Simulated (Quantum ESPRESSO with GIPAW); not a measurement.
# Parts of the ²⁷Al shielding in AlH₃

AlH₃ in the orthorhombic space group Pnnm. The magnetic shielding tensors come from a GIPAW calculation (PBEsol, Quantum ESPRESSO), after the atoms had been relaxed with PBEsol-D3(BJ) in the given cell. The method adds up four parts: the currents of the core electrons, of the valence electrons as smooth waves, and two corrections for what these waves miss close to the nucleus, one diamagnetic and one paramagnetic.

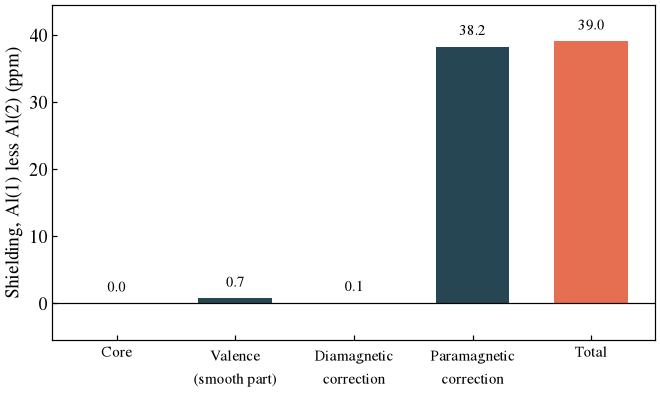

```
 site               neighbours   core  valence  diamagnetic corr. paramagnetic corr. shielding (ppm)
Al(2)  six H at 1.72 to 1.74 Å  765.9    −12.6                2.2              −249.0            506.6
Al(1)  six H at 1.68 to 1.77 Å  765.9    −11.8                2.3              −210.8            545.6
```

Al(1) is shielded by 39.0 ppm more than Al(2). Most of this, 38.2 ppm, comes from the paramagnetic correction. The core, though it shields strongly, is taken from the free atom and drops out of the difference. Paramagnetic currents need empty states that the field can mix in, so they answer to bonding far more than diamagnetic ones do. This is the γ form; the stable one, α-AlH₃, has the space group R3̄c.

Measured cost of this study's runs, whether or not they are used above (PBEsol, AlH3, 24 atoms, k-mesh 4×3×4, cutoff 40 Ry), all on 4 MPI ranks of Arm Neoverse V1, shared host:

| program | run | wall time |
| --- | --- | --- |
| Quantum ESPRESSO's pw.x | SCF | 25 s |
| Quantum ESPRESSO's gipaw.x | NMR shieldings | 2.5 min |

Each time is that of one step. Some steps read the files of earlier runs, which need not all be listed here.

[This study's Quantum ESPRESSO runs used a patched development version (8.0dev).]
